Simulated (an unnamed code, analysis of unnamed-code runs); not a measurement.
# Migration in SrAl2S4 (Cccm): V_S hop (3.4 Å), charge +2

Wanted: path and barrier of a jump of S in SrAl2S4 (Cccm) at charge +2. The case: V_S hop (3.4 Å), in a cell of 56 host atoms with 1 S taken out.

Method: plane-wave PAW DFT, PBEsol; nudged elastic band between two relaxed defect structures at fixed charge in a uniform background, in the unnamed code.

### Step 1. The starting structure

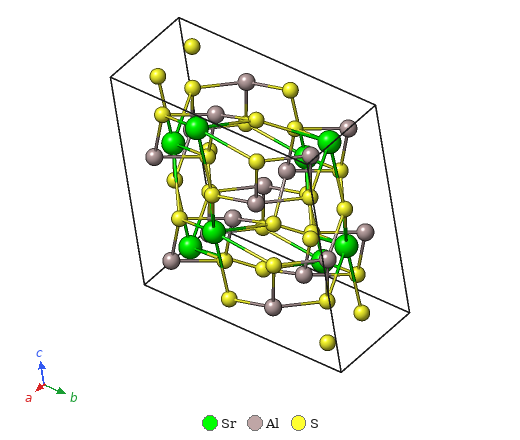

Start, viewed slightly off an axis; strontium green, aluminium light grey, sulfur yellow. Bonds to atoms that aren't drawn are left out.

The cell holds 55 atoms: 8 Sr, 16 Al and 31 S. Its edges and angles: a = 14.695 Å, b = 11.978 Å, c = 11.937 Å, α = 75.8°, β = 52.2°, γ = 52.0°. It derives from SrAl2S4 (space group Cccm). Nearest the centre at fractional (0.501, 0.501, 0.749): Al14 at 1.48 Å, Al12 at 1.48 Å, S48 at 1.70 Å, S30 at 3.33 Å, S28 at 3.33 Å, S32 at 3.48 Å, S26 at 3.48 Å, S31 at 3.51 Å. The cell carries charge +2.

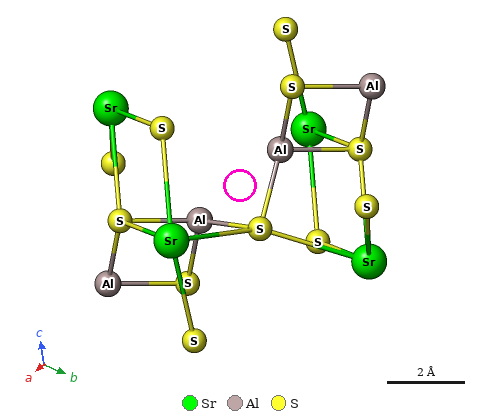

The atoms within 5 Å of the centre. A ring marks the middle of the ideal hop wherever no atom is near it.

The cell's shortest repeat is 11.8 Å.

### Step 2. Relaxation of the start point, charge +2

The ends come first: from an unrelaxed start the top is counted from too high an energy, and the barrier comes out too low. Small random displacements break the symmetry of the ideal sites, so that the defect can distort if it gains by it. The charge of +2 is set by the electron count, and a uniform background keeps the cell neutral.

qp2.start/input.yaml

```yaml
crystal:
  lattice:
    - [0.0, 10.36681709, 10.41477452]
    - [5.91708563, 0.0, 10.41477452]
    - [5.91708563, 10.36681709, 0.0]
  atoms:
    - { symbol: Sr, position: [0.375, 0.875, 0.125] }
    - { symbol: Sr, position: [0.375, 0.875, 0.625] }
    - { symbol: Sr, position: [0.875, 0.375, 0.125] }
    - { symbol: Sr, position: [0.875, 0.375, 0.625] }
    - { symbol: Sr, position: [0.125, 0.625, 0.375] }
    - { symbol: Sr, position: [0.125, 0.625, 0.875] }
    - { symbol: Sr, position: [0.625, 0.125, 0.375] }
    - { symbol: Sr, position: [0.625, 0.125, 0.875] }
    - { symbol: Al, position: [0.11860939, 0.88139061, 0.11981368] }
    - { symbol: Al, position: [0.11860939, 0.88139061, 0.61981368] }
    - { symbol: Al, position: [0.61860939, 0.38139061, 0.11981368] }
    - { symbol: Al, position: [0.61860939, 0.38139061, 0.61981368] }
    - { symbol: Al, position: [0.38139061, 0.61860939, 0.38018632] }
    - { symbol: Al, position: [0.38139061, 0.61860939, 0.88018632] }
    - { symbol: Al, position: [0.88139061, 0.11860939, 0.38018632] }
    - { symbol: Al, position: [0.88139061, 0.11860939, 0.88018632] }
    - { symbol: Al, position: [0.36981368, 0.13018632, 0.36860939] }
    - { symbol: Al, position: [0.36981368, 0.13018632, 0.86860939] }
    - { symbol: Al, position: [0.86981368, 0.63018632, 0.36860939] }
    - { symbol: Al, position: [0.86981368, 0.63018632, 0.86860939] }
    - { symbol: Al, position: [0.13018632, 0.36981368, 0.13139061] }
    - { symbol: Al, position: [0.13018632, 0.36981368, 0.63139061] }
    - { symbol: Al, position: [0.63018632, 0.86981368, 0.13139061] }
    - { symbol: Al, position: [0.63018632, 0.86981368, 0.63139061] }
    - { symbol: S, position: [0.32363615, 0.67636385, 0.09106717] }
    - { symbol: S, position: [0.32363615, 0.67636385, 0.59106717] }
    - { symbol: S, position: [0.82363615, 0.17636385, 0.09106717] }
    - { symbol: S, position: [0.82363615, 0.17636385, 0.59106717] }
    - { symbol: S, position: [0.17636385, 0.82363615, 0.40893283] }
    - { symbol: S, position: [0.17636385, 0.82363615, 0.90893283] }
    - { symbol: S, position: [0.67636385, 0.32363615, 0.40893283] }
    - { symbol: S, position: [0.67636385, 0.32363615, 0.90893283] }
    - { symbol: S, position: [0.34106717, 0.15893283, 0.07363615] }
    - { symbol: S, position: [0.34106717, 0.15893283, 0.57363615] }
    - { symbol: S, position: [0.84106717, 0.65893283, 0.07363615] }
    - { symbol: S, position: [0.84106717, 0.65893283, 0.57363615] }
    - { symbol: S, position: [0.15893283, 0.34106717, 0.42636385] }
    - { symbol: S, position: [0.15893283, 0.34106717, 0.92636385] }
    - { symbol: S, position: [0.65893283, 0.84106717, 0.42636385] }
    - { symbol: S, position: [0.65893283, 0.84106717, 0.92636385] }
    - { symbol: S, position: [0.41743096, 0.91743096, 0.33256904] }
    - { symbol: S, position: [0.41743096, 0.91743096, 0.83256904] }
    - { symbol: S, position: [0.91743096, 0.41743096, 0.33256904] }
    - { symbol: S, position: [0.91743096, 0.41743096, 0.83256904] }
    - { symbol: S, position: [0.08256904, 0.08256904, 0.16743096] }
    - { symbol: S, position: [0.08256904, 0.08256904, 0.66743096] }
    - { symbol: S, position: [0.58256904, 0.58256904, 0.16743096] }
    - { symbol: S, position: [0.58256904, 0.58256904, 0.66743096] }
    - { symbol: S, position: [0.08256904, 0.58256904, 0.16743096] }
    - { symbol: S, position: [0.08256904, 0.58256904, 0.66743096] }
    - { symbol: S, position: [0.58256904, 0.08256904, 0.16743096] }
    - { symbol: S, position: [0.58256904, 0.08256904, 0.66743096] }
    - { symbol: S, position: [0.41743096, 0.41743096, 0.33256904] }
    - { symbol: S, position: [0.91743096, 0.91743096, 0.33256904] }
    - { symbol: S, position: [0.91743096, 0.91743096, 0.83256904] }
total_charge: 2
basis:
  ecutwfc: 420
  xc_grid: 2
hamiltonian:
  xc: pbesol
kpoints:
  mp_grid: { grid: [1, 1, 1], shift: [0.25, 0.25, 0.25] }
scf:
  occupations: { method: fixed }
  max_iter: 120
output:
  forces: true
relax:
  f_tol: 0.02
  max_steps: 70
  random_displacement: { amplitude: 0.03, seed: 7103 }
```

Started as:

```console
> dft run input.yaml --threads 4 --pin off --max-ram 7536MiB --backend cpu --events-out ev --progress --plain --runs-dir out
```

Numbers of over 12 decimals in the logs are rounded to 6 here.

Output:

```text
[... repeated set-up lines and file paths are left out, and long positions are rounded to six places ...]
The last accepted step is kept in <dir> (removed where the run ends without a failure and the disk answers)
Engine: dft, aarch64-unknown-linux-gnu
Pseudopotentials: kind: paw
Pseudopotential: Sr, paw, valence charge 10, recommended cutoff 420 eV (normal), Sr.paw
Pseudopotential: Al, paw, valence charge 3, recommended cutoff 420 eV (normal), Al.paw
Pseudopotential: S, paw, valence charge 6, recommended cutoff 420 eV (normal), S.paw
Functional definition: PBEsol
  exchange = pbesol_x
  correlation = pbesol_c
Crystal: 55 atoms, lattice volume = 1277.713 Å³
Basis set: ecut = 420 eV, 24919 PW (Γ), exchange–correlation on 200×162×160 points (8 copies of the dense FFT grid, shifted against one another)
Bands: 211, of which v1, the nominal top of the filled ones, is band 156 counted from 1 (155 counted from 0)
Symmetry: 1 space group operations
k-points: 1
Non-local potential: Sr, projectors of the file, l = 0: 3, l = 1: 2, l = 2: 2
Non-local potential: Al, projectors of the file, l = 0: 2, l = 1: 2, l = 2: 1
Non-local potential: S, projectors of the file, l = 0: 2, l = 1: 2, l = 2: 2
PAW form: soft (Blöchl's): semilocal exchange-correlation on the pseudo side does not see the compensation charge
PAW frozen core: Sr, regenerated for the run's functional, and the local potential with it (the file was generated under x = pbe(κ = 0.804, μ = 0.219515), c = pbe(β = 0.066725))
PAW frozen core: Al, regenerated for the run's functional, and the local potential with it (the file was generated under x = pbe(κ = 0.804, μ = 0.219515), c = pbe(β = 0.066725))
PAW frozen core: S, regenerated for the run's functional, and the local potential with it (the file was generated under x = pbe(κ = 0.804, μ = 0.219515), c = pbe(β = 0.066725))
PAW one-centre angular grid: Sr, 110 points (default); XC on 64 Gauss nodes
PAW one-centre angular grid: Al, 110 points (default); XC on 64 Gauss nodes
PAW one-centre angular grid: S, 110 points (default); XC on 64 Gauss nodes
Initial density: superposition of atomic densities (neutral atoms scaled as one to the charged cell's electrons: chi_scale 0, normalization atom), corrected by the library's trained network
Initial wavefunctions: pseudopotential atomic-orbital guess
Functional: x = pbesol(κ = 0.804, μ = 0.123457), c = pbesol(β = 0.046)
SCF iter   1: F=—  HF=-63852.656815 eV  |F-HF|=—  |Δ(HF+E_count)|=         —  Δρ=8.07e-3  dr2=5.40e0  ethr=1.77e-3  ⟨swp⟩=6.0  Hψ=749  notcnv=0  defer=53
preconditioner: auto → Resta (q_TF=auto, 2.157 Å⁻¹)  ε∞=3.4  [insulator: Δε(μ)=1.728 eV  Ē_g=11.548 eV  n_scr=192 (ndim 8)  ℏωp=17.9 eV  f_vac=0.037  ε∞_Penn≈3.4]
SCF iter   2: F=—  HF=-63851.318469 eV  |F-HF|=—  |Δ(HF+E_count)|=    1.34e0  Δρ=4.56e-3  dr2=1.16e0  ethr=1.73e-3  ⟨swp⟩=3.0  Hψ=237  notcnv=0  defer=52
SCF iter   3: F=—  HF=-63850.976870 eV  |F-HF|=—  |Δ(HF+E_count)|=   3.42e-1  Δρ=1.87e-3  dr2=1.51e-1  ethr=3.72e-4  ⟨swp⟩=4.0  Hψ=318  notcnv=0  defer=42
automatic band count: iteration 3 solves 200 bands in place of 211: the levels show a gap, and the empty bands left out lie too high to hold charge; the band table lists the bands solved (type scf.n_extra_bands for more)
SCF iter   4: F=—  HF=-63850.991278 eV  |F-HF|=—  |Δ(HF+E_count)|=   1.44e-2  Δρ=1.40e-3  dr2=1.37e-1  ethr=4.82e-5  ⟨swp⟩=5.0  Hψ=382  notcnv=0  defer=53
automatic band count: iteration 4 solves 211 bands in place of 200: the levels no longer show a gap clear of their residuals, so the SCF keeps every band
SCF iter   5: F=—  HF=-63850.973689 eV  |F-HF|=—  |Δ(HF+E_count)|=   1.76e-2  Δρ=7.18e-4  dr2=3.98e-2  ethr=4.40e-5  ⟨swp⟩=3.0  Hψ=223  notcnv=0  defer=53
SCF iter   6: F=—  HF=-63850.968828 eV  |F-HF|=—  |Δ(HF+E_count)|=   4.86e-3  Δρ=1.65e-4  dr2=1.09e-3  ethr=1.28e-5  ⟨swp⟩=3.0  Hψ=257  notcnv=0  defer=53
SCF iter   7: F=—  HF=-63850.970022 eV  |F-HF|=—  |Δ(HF+E_count)|=   1.19e-3  Δρ=7.54e-5  dr2=2.56e-4  ethr=3.50e-7  ⟨swp⟩=2.0  Hψ=361  notcnv=0  defer=53
SCF iter   8: F=—  HF=-63850.970078 eV  |F-HF|=—  |Δ(HF+E_count)|=   5.64e-5  Δρ=2.73e-5  dr2=2.61e-5  ethr=8.20e-8  ⟨swp⟩=2.0  Hψ=284  notcnv=0  defer=53
SCF iter   9: F=-63850.970098 eV  HF=-63850.970097 eV  |F-HF|=1.33e-6  |Δ(HF+E_count)|=   1.83e-5  Δρ=1.14e-5  dr2=6.66e-6  ethr=3.21e-9  ⟨swp⟩=4.0  Hψ=675  notcnv=0
SCF 1 converged in 9 iterations: F = -63850.970098 eV  dr2 = 6.66e-6
  greatest PAW one-centre occupation: 0.986 electrons in one spin orbital (limit 2), on the Sr atom at site 7 (counted from 0), in its partial waves of l = 0
relax step   1: F+E_penalty+E_count = -63850.97009788 eV  Δ(F+E_penalty+E_count) = +0.000e0 eV  max|allowed force component| = 1.729e0 eV/Å  Δτ_max = 0.0000 Å  (9 SCF iters, dr2 threshold 1.00e-5 eV, accepted)
[... the SCF cycles and remarks between the steps are left out from here to the last step ...]
relax step   2: F+E_penalty+E_count = -63852.07588810 eV  Δ(F+E_penalty+E_count) = -1.106e0 eV  max|allowed force component| = 1.039e0 eV/Å  Δτ_max = 0.1906 Å  (6 SCF iters, dr2 threshold 1.00e-4 eV, accepted)
relax step   3: F+E_penalty+E_count = -63852.52476970 eV  Δ(F+E_penalty+E_count) = -4.489e-1 eV  max|allowed force component| = 5.358e-1 eV/Å  Δτ_max = 0.1948 Å  (6 SCF iters, dr2 threshold 6.75e-5 eV, accepted)
relax step   4: F+E_penalty+E_count = -63852.70576619 eV  Δ(F+E_penalty+E_count) = -1.810e-1 eV  max|allowed force component| = 3.112e-1 eV/Å  Δτ_max = 0.1949 Å  (6 SCF iters, dr2 threshold 7.63e-5 eV, accepted)
relax step   5: F+E_penalty+E_count = -63852.84814737 eV  Δ(F+E_penalty+E_count) = -1.424e-1 eV  max|allowed force component| = 2.338e-1 eV/Å  Δτ_max = 0.1935 Å  (6 SCF iters, dr2 threshold 2.57e-5 eV, accepted)
relax step   6: F+E_penalty+E_count = -63852.97889463 eV  Δ(F+E_penalty+E_count) = -1.307e-1 eV  max|allowed force component| = 2.218e-1 eV/Å  Δτ_max = 0.1921 Å  (6 SCF iters, dr2 threshold 1.84e-5 eV, accepted)
relax step   7: F+E_penalty+E_count = -63853.06806855 eV  Δ(F+E_penalty+E_count) = -8.917e-2 eV  max|allowed force component| = 1.593e-1 eV/Å  Δτ_max = 0.1934 Å  (6 SCF iters, dr2 threshold 2.78e-5 eV, accepted)
relax step   8: F+E_penalty+E_count = -63853.07256133 eV  Δ(F+E_penalty+E_count) = -4.493e-3 eV  max|allowed force component| = 7.755e-2 eV/Å  Δτ_max = 0.0383 Å  (5 SCF iters, dr2 threshold 1.31e-5 eV, accepted)
relax step   9: F+E_penalty+E_count = -63853.07812551 eV  Δ(F+E_penalty+E_count) = -5.564e-3 eV  max|allowed force component| = 7.131e-2 eV/Å  Δτ_max = 0.0224 Å  (5 SCF iters, dr2 threshold 1.43e-6 eV, accepted)
relax step  10: F+E_penalty+E_count = -63853.07947819 eV  Δ(F+E_penalty+E_count) = -1.353e-3 eV  max|allowed force component| = 2.692e-2 eV/Å  Δτ_max = 0.0077 Å  (4 SCF iters, dr2 threshold 1.21e-6 eV, accepted)
SCF iter   1: F=—  HF=-63853.078691 eV  |F-HF|=—  |Δ(HF+E_count)|=         —  Δρ=1.04e-4  dr2=2.29e-4  ethr=5.07e-7  ⟨swp⟩=3.0  Hψ=344  notcnv=0  defer=42
automatic band count: iteration 1 solves 200 bands in place of 211: the levels show a gap, and the empty bands left out lie too high to hold charge; the band table lists the bands solved (type scf.n_extra_bands for more)
SCF iter   2: F=—  HF=-63853.078668 eV  |F-HF|=—  |Δ(HF+E_count)|=   2.26e-5  Δρ=5.34e-5  dr2=4.94e-5  ethr=7.33e-8  ⟨swp⟩=2.0  Hψ=349  notcnv=0  defer=42
SCF iter   3: F=—  HF=-63853.079666 eV  |F-HF|=—  |Δ(HF+E_count)|=   9.98e-4  Δρ=1.12e-5  dr2=1.95e-6  ethr=1.58e-8  ⟨swp⟩=2.0  Hψ=310  notcnv=0  defer=37
SCF iter   4: F=—  HF=-63853.079665 eV  |F-HF|=—  |Δ(HF+E_count)|=   2.13e-7  Δρ=2.92e-6  dr2=1.59e-7  ethr=6.25e-10  ⟨swp⟩=2.0  Hψ=307  notcnv=0  defer=37
SCF iter   5: F=-63853.079665 eV  HF=-63853.079665 eV  |F-HF|=4.69e-9  |Δ(HF+E_count)|=   2.25e-8  Δρ=8.61e-7  dr2=1.60e-8  ethr=3.21e-11  ⟨swp⟩=4.0  Hψ=607  notcnv=0
SCF 11 converged in 5 iterations: F = -63853.079665 eV  dr2 = 1.60e-8
relax step  11: F+E_penalty+E_count = -63853.07966541 eV  Δ(F+E_penalty+E_count) = -1.872e-4 eV  max|allowed force component| = 6.968e-3 eV/Å  Δτ_max = 0.0037 Å  (5 SCF iters, accepted)
SCF converged after 5 iterations
Free energy (F): -63853.079665 eV
Harris-Foulkes:  -63853.079665 eV  (|F-HF|=4.69e-9)
Internal energy: -63853.079665 eV  (E = F + TS)
E sigma→0 (E₀):  -63853.079665 eV
Fermi energy:    4.262229 eV
--- Per-component energies (eV) ---
  E_band       = -1036.714129
  E_kinetic    = 5655.678679
  E_local      = -10784.657114  (includes V_loc(G=0)·N_el)
  E_nonlocal   = 2670.630185
  E_hartree    = 3220.592732
  E_xc         = -4987.998244
  E_vxc        = -4473.118041  (∫ρ·V_xc dr)
  E_paw        = -46542.336023  (= ΣΔE_a)
  E_vpaw       = -546.434388  (= ΣTr[D̂ρ^β])
  E_aug_tail   = -0.000002  (compensation charges beyond the density's cutoff)
  E_ewald      = -13088.291312
  E_core_change = 3.301432  (= ΣΔE_core)
  E_smearing   = -0.000000  (= −TS)
  E_closure    = -0.000000  (closes the sum)
  E_deformation_potential = 24.214091  (in the stress; not in F)
  Σ components = -63853.079665   (vs F -63853.079665, Δ=0.00e0)
--- Forces (eV/Å), atoms counted from 1 ---
  atom   1  Sr    -0.00001034    -0.00194949    -0.00126566
  atom   2  Sr    -0.00056046     0.00038606     0.00162634
  [... 9 atoms left out ...]
  atom  12  Al     0.00120014    -0.00219843    -0.00104992
  [... 1 atom left out ...]
  atom  14  Al    -0.00291733     0.00239938     0.00054459
  [... 10 atoms left out ...]
  atom  25  S     -0.00440469    -0.00238699     0.00271538
  atom  26  S      0.00113246     0.00053934    -0.00063419
  [... 1 atom left out ...]
  atom  28  S     -0.00225214    -0.00203136    -0.00057043
  [... 1 atom left out ...]
  atom  30  S      0.00296648     0.00177611    -0.00084960
  atom  31  S      0.00374561     0.00195615     0.00299543
  atom  32  S     -0.00068650    -0.00107716     0.00093151
  [... 15 atoms left out ...]
  atom  48  S     -0.00021875     0.00011921     0.00165419
  [... 7 atoms left out ...]
  max |Σ_I F_I| component: 1.16e-5 eV/Å
--- Relaxed structure (11 steps of the walk, 11 accepted, 0 SCFs on fresh bases) ---
  F+E_penalty+E_count = -63853.07966541 eV   max|allowed force component| = 6.968e-3 eV/Å
  atoms:
    - { symbol: Sr, position: [0.367618, 0.875973, 0.140671] }
    - { symbol: Sr, position: [0.372051, 0.881875, 0.610129] }
    [... 9 atoms left out ...]
    - { symbol: Al, position: [0.710887, 0.388541, 0.525897] }
    [... 1 atom left out ...]
    - { symbol: Al, position: [0.388765, 0.710381, 0.874775] }
    [... 10 atoms left out ...]
    - { symbol: S, position: [0.323547, 0.680059, 0.093388] }
    - { symbol: S, position: [0.322815, 0.671822, 0.595712] }
    [... 1 atom left out ...]
    - { symbol: S, position: [0.827985, 0.180773, 0.585005] }
    [... 1 atom left out ...]
    - { symbol: S, position: [0.181070, 0.827556, 0.906113] }
    - { symbol: S, position: [0.680871, 0.323086, 0.402648] }
    - { symbol: S, position: [0.672577, 0.322157, 0.909418] }
    [... 15 atoms left out ...]
    - { symbol: S, position: [0.594968, 0.594695, 0.655225] }
    [... 7 atoms left out ...]
```

Run time: 94 s. Hardware: 4 threads of Arm Neoverse V1, shared host; peak memory 1.6 GiB; 6 min of CPU time.

Step by step:

```
step  energy less that of the first step (eV)  largest force component (eV/Å)
   1                                   0.0000                          1.7290
   2                                  -1.1058                          1.0392
   3                                  -1.5547                          0.5358
   4                                  -1.7357                          0.3112
   5                                  -1.8780                          0.2338
   6                                  -2.0088                          0.2218
   7                                  -2.0980                          0.1593
   8                                  -2.1025                          0.0776
   9                                  -2.1080                          0.0713
  10                                  -2.1094                          0.0269
  11                                  -2.1096                          0.0070
```

The atoms that moved most (Å, from the sites as typed, ahead of the random displacement, the mean shift of all atoms taken out):

```
atom      dx      dy      dz  length
Al12  -0.511  -0.019   1.031   1.151
Al14   0.513   0.018   1.028   1.150
 S48   0.002   0.000   0.251   0.251
 Sr2  -0.045  -0.187   0.037   0.196
 Sr4   0.045   0.185   0.037   0.194
 Sr8  -0.122   0.076  -0.055   0.154
 Sr6   0.122  -0.074  -0.054   0.153
 Sr3  -0.102  -0.086  -0.070   0.150
```

Neighbours of S48 at the end:

```
atom  distance (Å)
Al14         2.201
Al12         2.201
 Sr2         3.197
 Sr4         3.197
 S42         3.201
 S43         3.203
Al24         3.510
Al19         3.515
```

This step gave:

| Property | Result |
| --- | --- |
| free energy | -63853.0797 eV |
| r.m.s. move of the farther half of the atoms | 0.05104 Å |
| largest move from the ideal geometry of this structure, a common shift of the far atoms taken out | 1.197 Å |

The relaxation gained 2.110 eV and ended with a largest force component of 0.0070 eV/Å.

(Continued in part 2 of 5.)

[Logs are printed without paths, hosts, clocks, repeated set-up lines and the standing remarks that a program may print on its own settings, such as how far it seeks lower states.]

[Hosts, paths, dates, database ids (printed as entryN), source tags and the programs' standing remarks are cut or masked in the printed files.]
